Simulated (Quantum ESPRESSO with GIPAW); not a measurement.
# ¹³C powder pattern of CO₂ at rest

CO₂, orthorhombic, space group Cmce (No. 64). GIPAW with PBEsol, as programmed for Quantum ESPRESSO, gave the shielding tensors, after the atoms had been relaxed in the given cell. A straight line, fitted to 5 measured shifts of other solids with a scatter of 0.8 ppm, turns shielding into shift; the zero is tetramethylsilane. The plot shows what the C site would give in a powder that doesn't spin, from the shielding tensor alone; couplings to other nuclei are left out, and 6.3 ppm of broadening is added.

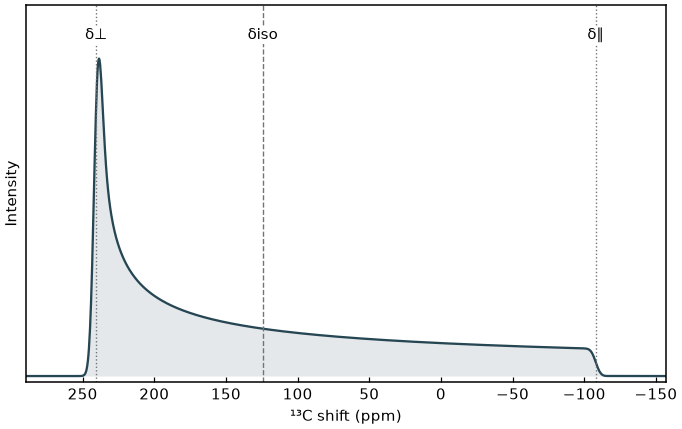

Each C atom has two O at 1.17 Å. Two of the three principal shifts coincide, so the pattern has one high edge at δ⊥ = 240.6 ppm, where the field lies across the unique axis, and runs out at δ∥ = −108.1 ppm, where it lies along it. Far more crystallites have the axis across the field than along it, which is why the edge at δ⊥ is the high one. The span is 348.8 ppm and the skew 1.00; the mean of the three, 124.4 ppm, is where the line stands under fast magic-angle spinning. CO₂ is solid only when cold or compressed.

Unless a measurement is named, the values are calculated.

Wall times in the study that this comes from, which may hold more runs than are used here (PBEsol, CO2, 6 atoms, k-mesh 5×5×3, cutoff 55 Ry), all on 4 MPI ranks of Arm Neoverse V2, shared host:

| program | run | wall time |
| --- | --- | --- |
| Quantum ESPRESSO's pw.x | SCF | 43 s |
| Quantum ESPRESSO's gipaw.x | NMR shieldings | 88 s |

Each time is that of one step. Some steps read the files of earlier runs, which need not all be listed here.

[This study's Quantum ESPRESSO runs used a patched development version (8.0dev).]
